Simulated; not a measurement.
**SiGeHO (doublet): inputs that go wrong at a displaced geometry (v1)**

2 inputs are run for SiGeHO (doublet) as typed; the log has to tell whether the result can be used and what must change.

Method: the settings change from run to run; program: unnamed code, Gaussian basis.

23 further runs of the same task are left out: 1 for a known fault of the program, 7 that didn't finish, 15 set aside as unsound or not needed. Runs told in other sessions of the task aren't counted.

## Step 1: The geometry

The geometry is a PBE0/def2-TZVP stationary point (not a proven minimum) with its atoms shifted at random (size 0.040 Å). No spin-orbit coupling is included. The filled d shell of Ge may be among the frozen orbitals whatever the setting's name suggests.

4 atoms, charge 0, spin multiplicity 2.

Atoms are counted from 1 here; the program's logs count them from 0.

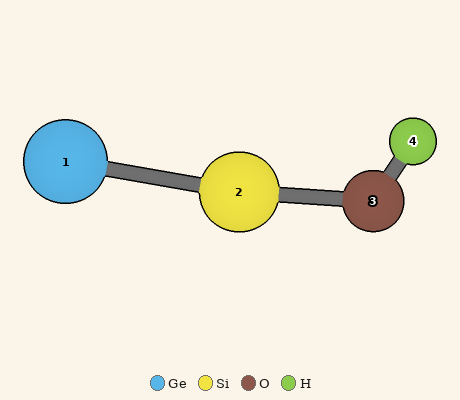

The structure; germanium blue, silicon yellow, oxygen brown, hydrogen green; atoms are numbered from 1 in the order of the file.

## Step 2: Attempt 1

Input file in.yaml:

```yaml
crystal:
  periodic: [false, false, false]
  atoms:
    - {symbol: Ge, position_ang: [0.002343, -0.166032, 2.592293]}
    - {symbol: Si, position_ang: [0.001491, -0.279124, 0.387950]}
    - {symbol: O, position_ang: [0.049489, -0.175773, -1.289271]}
    - {symbol: H, position_ang: [-0.053323, 0.620929, -1.690971]}
basis:
  gaussian: {orbitals: cc-pVDZ}
magnetization: {spin_polarized: false, initial_magnetization: 1}
hamiltonian: {xc: pbe0}
correlation: {method: sc_nevpt2, electrons: outside_noble_gas, active_space: {window: {electrons: 3, orbitals: 3}}}
```

Launch:

```sh
dft run in.yaml --threads 1 --pin off --events-out ev --progress --plain --max-ram 2393MiB
```

The log of the run:

```text
Error: invalid value for `correlation.active_space`: it starts from restricted Hartree–Fock orbitals; set hamiltonian.xc: hf without magnetization.spin_polarized
```

Wall time 0.03 s (1 thread of Arm Neoverse V1, shared host).

**Diagnosis.** The run was refused. An active space is asked on a functional's orbitals. Cure: start from Hartree-Fock.

## Step 3: Attempt 2

Input file in.yaml:

```yaml
crystal:
  periodic: [false, false, false]
  atoms:
    - {symbol: Ge, position_ang: [0.002343, -0.166032, 2.592293]}
    - {symbol: Si, position_ang: [0.001491, -0.279124, 0.387950]}
    - {symbol: O, position_ang: [0.049489, -0.175773, -1.289271]}
    - {symbol: H, position_ang: [-0.053323, 0.620929, -1.690971]}
basis:
  gaussian: {orbitals: cc-pVDZ, fitting: {mean_field: def2-universal-jkfit}}
magnetization: {spin_polarized: false, initial_magnetization: 1}
correlation: {method: ccsd_t, frozen_orbitals: {Ge: 9}}
accuracy: high
scf: {lower_state_search: off}
output: {forces: true}
```

Launched as before.

The log of the run:

```text
Functional definition: HF
  name "HF"
  cite "Fock, Z. Phys. 61, 126 (1930) doi:10.1007/BF01340294"
  parent pbe
  exchange = exact_x
  correlation = 0
these checks for a lower state are left out or cut short: starts, cluster_reference, orbital_swaps, neighbouring_geometries, increment
Error: "frozen_orbitals" has no count for Si
```

It took 0.03 s on 1 thread of Arm Neoverse V1, shared host.

**Diagnosis.** The run was refused. The frozen-orbital counts are incomplete or too large. Cure: leave frozen_orbitals out, or give each element a count that its core has.

## Step 4: How the runs ended

```
attempt                    level    ended                                                  cause    time
      1      NEVPT2(3,3)/cc-pVDZ  refused    an active space is asked on a functional's orbitals  0.03 s
      2  CCSD(T) on ROHF/cc-pVDZ  refused  the frozen-orbital counts are incomplete or too large  0.03 s
```

2 refused.
